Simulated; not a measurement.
# Which axis? Three views of Y₂Al

Y₂Al (space group Pnma, No. 62), a = 6.622 Å, b = 5.107 Å and c = 9.489 Å. Cell and atoms were relaxed with r²SCAN.

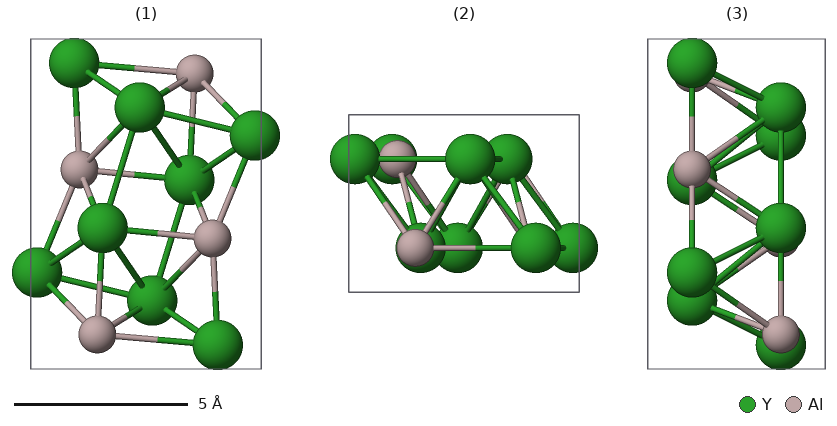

**Panel (1) looks down which axis?** Down b: its outline is spanned by a and c (6.62 by 9.49 Å), which the scale bar confirms.

**Panel (2) looks down which axis?** Down c: its outline is spanned by a and b (6.62 by 5.11 Å), which the scale bar confirms.

**Panel (3) looks down which axis?** Down a: its outline is spanned by b and c (5.11 by 9.49 Å), which the scale bar confirms.

The structure is taken as given: this run doesn't tell whether it is the form that the compound takes at room conditions.

Measured cost: 2.3 min on 4 threads of Arm Neoverse V1, shared host (cell relaxation, r2SCAN, Y2Al, 12 atoms, k-mesh 6×8×4, cutoff 500 eV).
